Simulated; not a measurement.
# C2H5BClF: a spread of methods and bases, part 2 of 2

Gaussian basis; the settings change from run to run.

### Step 7. BLYP/6-31G

Set apart from the defaults: coordinates scaled by 1.12, a grid of angular degree 47, high accuracy.

in.yaml reads:

```yaml
crystal:
  periodic: [false, false, false]
  atoms:
    - {symbol: C, position_ang: [-0.933838, 0.298547, 1.004326]}
    - {symbol: C, position_ang: [0.366011, 0.503339, -0.082054]}
    - {symbol: B, position_ang: [0.737799, -0.878053, -1.078670]}
    - {symbol: F, position_ang: [-0.027475, -2.138852, -0.987132]}
    - {symbol: Cl, position_ang: [2.208008, -0.838811, -2.393235]}
    - {symbol: H, position_ang: [-1.971436, 0.034573, 0.413134]}
    - {symbol: H, position_ang: [-0.721074, -0.617567, 1.786172]}
    - {symbol: H, position_ang: [-1.127373, 1.311306, 1.661626]}
    - {symbol: H, position_ang: [0.166895, 1.454766, -0.834691]}
    - {symbol: H, position_ang: [1.395443, 0.813408, 0.513997]}
basis:
  gaussian: {orbitals: 6-31G, final_grid: {core_spheres: 20, valence_spheres: 16, degree: 47}}
hamiltonian: {xc: {name: BLYP}}
accuracy: high
output: {forces: true}
```

The run is started by

```
$ dft run in.yaml --threads 4 --pin off --events-out ev --progress --plain --max-ram 10444MiB
```

What it wrote, shortened:

```text
Functional definition: BLYP
  name "BLYP"
  cite "Becke, Phys. Rev. A 38, 3098 (1988) doi:10.1103/PhysRevA.38.3098"
  cite "Lee, Yang & Parr, Phys. Rev. B 37, 785 (1988) doi:10.1103/PhysRevB.37.785"
[...]
1494 factors; integrals over basis functions are off by at most 3.7e-9 eV
[...]
mean field -18068.29686316 eV, -663.9976625896 hartree, gradient 2.4e-8 eV, S^2 0.000000; 0 other end points of the search recorded, 0 dependent functions left out
[...]
reference -18068.29691411 eV, -663.9976644620 hartree; 24, 24 occupied and 35, 35 virtual orbitals, 1494 factors
Total energy: -18068.29691411 eV, -663.9976644620 hartree
Atom 0 at    -0.933838     0.298547     1.004326 Å, force    -0.386669    -0.199275     0.257601 eV/Å
Atom 1 at     0.366011     0.503339    -0.082054 Å, force     0.534670     0.262064    -0.364809 eV/Å
Atom 2 at     0.737799    -0.878053    -1.078670 Å, force    -0.985484    -0.313635     0.743777 eV/Å
Atom 3 at    -0.027475    -2.138852    -0.987132 Å, force     1.752376     2.745423    -0.277240 eV/Å
Atom 4 at     2.208008    -0.838811    -2.393235 Å, force    -1.542794    -0.083793     1.359072 eV/Å
Atom 5 at    -1.971436     0.034573     0.413134 Å, force     2.443683     0.621006     1.255417 eV/Å
Atom 6 at    -0.721074    -0.617567     1.786172 Å, force    -0.380101     2.093683    -1.845195 eV/Å
Atom 7 at    -1.127373     1.311306     1.661626 Å, force     0.560959    -2.255032    -1.581940 eV/Å
Atom 8 at     0.166895     1.454766    -0.834691 Å, force     0.318396    -2.122058     1.672212 eV/Å
Atom 9 at     1.395443     0.813408     0.513997 Å, force    -2.315036    -0.748383    -1.218895 eV/Å
Dipole moment:    -0.198249     0.343555     0.343805 e Å
```

Run time: 1.4 s. Hardware: 4 threads of Arm Neoverse V2, shared host.

Largest force 3.269 eV/Å, dipole 2.52 D.

### Step 8. r2SCAN50/def2-TZVPD

Set apart from the defaults: unrestricted orbitals, a grid of angular degree 23, D4 dispersion, high accuracy.

in.yaml reads:

```yaml
crystal:
  periodic: [false, false, false]
  atoms:
    - {symbol: C, position_ang: [-0.833784, 0.266560, 0.896720]}
    - {symbol: C, position_ang: [0.326796, 0.449410, -0.073263]}
    - {symbol: B, position_ang: [0.658749, -0.783976, -0.963098]}
    - {symbol: F, position_ang: [-0.024531, -1.909690, -0.881368]}
    - {symbol: Cl, position_ang: [1.971436, -0.748938, -2.136817]}
    - {symbol: H, position_ang: [-1.760211, 0.030869, 0.368869]}
    - {symbol: H, position_ang: [-0.643816, -0.551399, 1.594797]}
    - {symbol: H, position_ang: [-1.006583, 1.170809, 1.483595]}
    - {symbol: H, position_ang: [0.149014, 1.298898, -0.745260]}
    - {symbol: H, position_ang: [1.245931, 0.726257, 0.458926]}
basis:
  gaussian: {orbitals: def2-TZVPD, final_grid: {core_spheres: 8, valence_spheres: 7, degree: 23}}
magnetization: {spin_polarized: true, initial_magnetization: 0}
hamiltonian: {xc: {name: r2SCAN50}, dispersion: d4}
accuracy: high
```

The command is unchanged.

What it wrote, shortened:

```text
Functional definition: r2SCAN50
  name "r2SCAN50"
  cite "Bursch, Neugebauer, Ehlert & Grimme, J. Chem. Phys. 156, 134105 (2022) doi:10.1063/5.0086040"
  cite "Furness, Kaplan, Ning, Perdew & Sun, J. Phys. Chem. Lett. 11, 8208 (2020) doi:10.1021/acs.jpclett.0c02405"
  cite "Furness, Kaplan, Ning, Perdew & Sun, J. Phys. Chem. Lett. 11, 9248 (2020) doi:10.1021/acs.jpclett.0c03077"
  parent r2scan
[...]
3894 factors; integrals over basis functions are off by at most 4.1e-9 eV
[...]
mean field -18072.33221685 eV, -664.1459591027 hartree, gradient 3.3e-8 eV, S^2 0.000000; 0 other end points of the search recorded, 0 dependent functions left out
reference -18072.33222030 eV, -664.1459592291 hartree; 24, 24 occupied and 218, 218 virtual orbitals, 3894 factors
Total energy: -18072.39114563 eV, -664.1481246953 hartree
```

Wall time 11 s (4 threads of Arm Neoverse V2, shared host); peak memory 1.8 GiB.

⟨S²⟩ 0.000.

### Step 9. r2SCAN/cc-pVTZ

Options: multiplicity 3, atoms shaken by 0.03 Å, density fitting with cc-pVTZ-jkfit, a point charge of 0.50 e beside it, the search for lower states set to light.

in.yaml reads:

```yaml
crystal:
  periodic: [false, false, false]
  atoms:
    - {symbol: C, position_ang: [-0.903399, 0.266653, 0.903282]}
    - {symbol: C, position_ang: [0.326977, 0.446406, -0.092130]}
    - {symbol: B, position_ang: [0.653998, -0.807168, -0.983700]}
    - {symbol: F, position_ang: [-0.061287, -1.983887, -0.889758]}
    - {symbol: Cl, position_ang: [1.986960, -0.749347, -2.087696]}
    - {symbol: H, position_ang: [-1.751126, 0.032162, 0.356785]}
    - {symbol: H, position_ang: [-0.654265, -0.525157, 1.614032]}
    - {symbol: H, position_ang: [-0.996936, 1.189825, 1.465153]}
    - {symbol: H, position_ang: [0.153885, 1.331074, -0.776758]}
    - {symbol: H, position_ang: [1.204806, 0.721386, 0.447716]}
basis:
  gaussian: {orbitals: cc-pVTZ, fitting: {mean_field: cc-pVTZ-jkfit}, point_charges: [{charge: 0.50, position_ang: [5.125, -0.788, -0.701]}]}
magnetization: {spin_polarized: true, initial_magnetization: 2}
hamiltonian: {xc: {name: r2SCAN}}
scf: {lower_state_search: light}
output: {forces: true}
```

The command is unchanged.

What it wrote, shortened:

```text
Functional definition: r2SCAN
  name "r2SCAN"
  cite "Furness, Kaplan, Ning, Perdew & Sun, J. Phys. Chem. Lett. 11, 8208 (2020) doi:10.1021/acs.jpclett.0c02405"
  cite "Furness, Kaplan, Ning, Perdew & Sun, J. Phys. Chem. Lett. 11, 9248 (2020) doi:10.1021/acs.jpclett.0c03077"
  parent r2scan
[...]
587 factors; integrals over basis functions are off by at most 8.3e-1 eV
[...]
mean field -18067.33387817 eV, -663.9622735440 hartree, gradient 3.0e-5 eV, S^2 2.007502; 5 other end points of the search recorded, 0 dependent functions left out
[...]
reference -18067.33389177 eV, -663.9622740439 hartree; 25, 23 occupied and 199, 201 virtual orbitals, 587 factors
Total energy: -18067.33389177 eV, -663.9622740439 hartree
Atom 0 at    -0.903399     0.266653     0.903282 Å, force     3.292230    -1.089910    -0.630807 eV/Å
Atom 1 at     0.326977     0.446406    -0.092130 Å, force    -2.008158     3.799161     1.650143 eV/Å
Atom 2 at     0.653998    -0.807168    -0.983700 Å, force    -1.143410    -3.308556    -0.743131 eV/Å
Atom 3 at    -0.061287    -1.983887    -0.889758 Å, force    -0.292595     0.324373     0.417493 eV/Å
Atom 4 at     1.986960    -0.749347    -2.087696 Å, force     1.350525     0.696097    -0.693538 eV/Å
Atom 5 at    -1.751126     0.032162     0.356785 Å, force    -1.790741    -0.353786    -0.807193 eV/Å
Atom 6 at    -0.654265    -0.525157     1.614032 Å, force    -0.273884     0.033283    -0.022287 eV/Å
Atom 7 at    -0.996936     1.189825     1.465153 Å, force     0.112866     0.583865    -0.042053 eV/Å
Atom 8 at     0.153885     1.331074    -0.776758 Å, force    -0.115975    -0.742253     0.163449 eV/Å
Atom 9 at     1.204806     0.721386     0.447716 Å, force     0.963306     0.080482     0.751709 eV/Å
Dipole moment:    -0.361587     0.567646     0.463260 e Å
```

Run time: 9 s. Hardware: 4 threads of Arm Neoverse V2, shared host.

Largest force 4.603 eV/Å, dipole 3.92 D, ⟨S²⟩ 2.008.

### Step 10. r2SCAN0/6-31G

Set apart from the defaults: density fitting with cc-pVTZ-jkfit.

in.yaml reads:

```yaml
crystal:
  periodic: [false, false, false]
  atoms:
    - {symbol: C, position_ang: [-0.833784, 0.266560, 0.896720]}
    - {symbol: C, position_ang: [0.326796, 0.449410, -0.073263]}
    - {symbol: B, position_ang: [0.658749, -0.783976, -0.963098]}
    - {symbol: F, position_ang: [-0.024531, -1.909690, -0.881368]}
    - {symbol: Cl, position_ang: [1.971436, -0.748938, -2.136817]}
    - {symbol: H, position_ang: [-1.760211, 0.030869, 0.368869]}
    - {symbol: H, position_ang: [-0.643816, -0.551399, 1.594797]}
    - {symbol: H, position_ang: [-1.006583, 1.170809, 1.483595]}
    - {symbol: H, position_ang: [0.149014, 1.298898, -0.745260]}
    - {symbol: H, position_ang: [1.245931, 0.726257, 0.458926]}
basis:
  gaussian: {orbitals: 6-31G, fitting: {mean_field: cc-pVTZ-jkfit}}
hamiltonian: {xc: {name: r2SCAN0}}
output: {forces: true}
```

Launched as before.

What it wrote, shortened:

```text
Functional definition: r2SCAN0
  name "r2SCAN0"
  cite "Bursch, Neugebauer, Ehlert & Grimme, J. Chem. Phys. 156, 134105 (2022) doi:10.1063/5.0086040"
  cite "Furness, Kaplan, Ning, Perdew & Sun, J. Phys. Chem. Lett. 11, 8208 (2020) doi:10.1021/acs.jpclett.0c02405"
  cite "Furness, Kaplan, Ning, Perdew & Sun, J. Phys. Chem. Lett. 11, 9248 (2020) doi:10.1021/acs.jpclett.0c03077"
  parent r2scan
[...]
587 factors; integrals over basis functions are off by at most 3.9e-3 eV
[...]
mean field -18067.71301046 eV, -663.9762063987 hartree, gradient 4.9e-6 eV, S^2 0.000000; 0 other end points of the search recorded, 0 dependent functions left out
[...]
reference -18067.71301594 eV, -663.9762066000 hartree; 24, 24 occupied and 35, 35 virtual orbitals, 587 factors
Total energy: -18067.71301594 eV, -663.9762066000 hartree
Atom 0 at    -0.833784     0.266560     0.896720 Å, force    -0.163430    -0.074493     0.113494 eV/Å
Atom 1 at     0.326796     0.449410    -0.073263 Å, force     0.234156    -0.018968    -0.223049 eV/Å
Atom 2 at     0.658749    -0.783976    -0.963098 Å, force     0.115685     1.529387     0.626690 eV/Å
Atom 3 at    -0.024531    -1.909690    -0.881368 Å, force    -0.961545    -1.521650     0.145075 eV/Å
Atom 4 at     1.971436    -0.748938    -2.136817 Å, force     0.762410     0.040885    -0.672031 eV/Å
Atom 5 at    -1.760211     0.030869     0.368869 Å, force     0.041020     0.010554     0.008061 eV/Å
Atom 6 at    -0.643816    -0.551399     1.594797 Å, force     0.005071     0.029224    -0.031240 eV/Å
Atom 7 at    -1.006583     1.170809     1.483595 Å, force     0.024262    -0.033799    -0.038112 eV/Å
Atom 8 at     0.149014     1.298898    -0.745260 Å, force    -0.038120     0.024568     0.025415 eV/Å
Atom 9 at     1.245931     0.726257     0.458926 Å, force    -0.019509     0.014294     0.045697 eV/Å
Dipole moment:    -0.155155     0.321273     0.293985 e Å
```

It took 0.95 s on 4 threads of Arm Neoverse V2, shared host.

Largest force 1.806 eV/Å, dipole 2.22 D.

### Step 11. All runs side by side

```csv
level,charge,multiplicity,geometry,functions,energy (eV),time
B2PLYP/aug-pcseg-2,-1,2,relaxed,349,-18069.182,3.3 min
SPW92/def2-mTZVPP,0,3,relaxed,133,-17984.792,3.1 s
r2SCAN50/aug-cc-pVDZ,0,3,relaxed,164,-18063.828,70 s
HSE06/cc-pVTZ-DK,1,2,"shaken, point charge",224,-18092.543,10 s
HSE06/ANO-RCC-VTZP,0,1,relaxed,224,-18108.970,7.5 s
BLYP/6-31G,0,1,scaled,59,-18068.297,1.4 s
r2SCAN50/def2-TZVPD,0,1,relaxed,242,-18072.391,11 s
r2SCAN/cc-pVTZ,0,3,"shaken, point charge",224,-18067.334,9 s
r2SCAN0/6-31G,0,1,relaxed,59,-18067.713,0.95 s
```

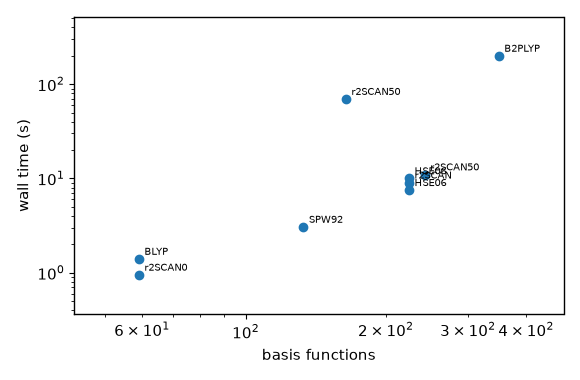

Wall time against the number of basis functions (shared host).

### Step 12. Outcome

This closing draws on all 2 parts.

| quantity | value |
| --- | --- |
| runs | 9 |
| quickest | r2SCAN0/6-31G, 0.95 s |
| slowest | B2PLYP/aug-pcseg-2, 3.3 min |
| spread of total energies, same state and geometry | 41.3 eV |
| dipole, same state and geometry | 1.71 to 2.22 D |

B2PLYP/aug-pcseg-2 took 210 times as long as r2SCAN0/6-31G. The jobs differ in tasks and options as well as level. Total energies at one charge and spin differ by 41 eV between levels, so only differences within one level mean anything. Some of these runs are scalar-relativistic and others not, which shifts the totals of all-electron atoms past neon by eV; core potentials, where a basis has them, take the core out of the total altogether. At the PBE0-D4/def2-TZVP geometry and in the same state, runs without warnings or point charges leave forces up to 1.81 eV/Å (r2SCAN0/6-31G), against 3.3 eV/Å where the atoms were moved.
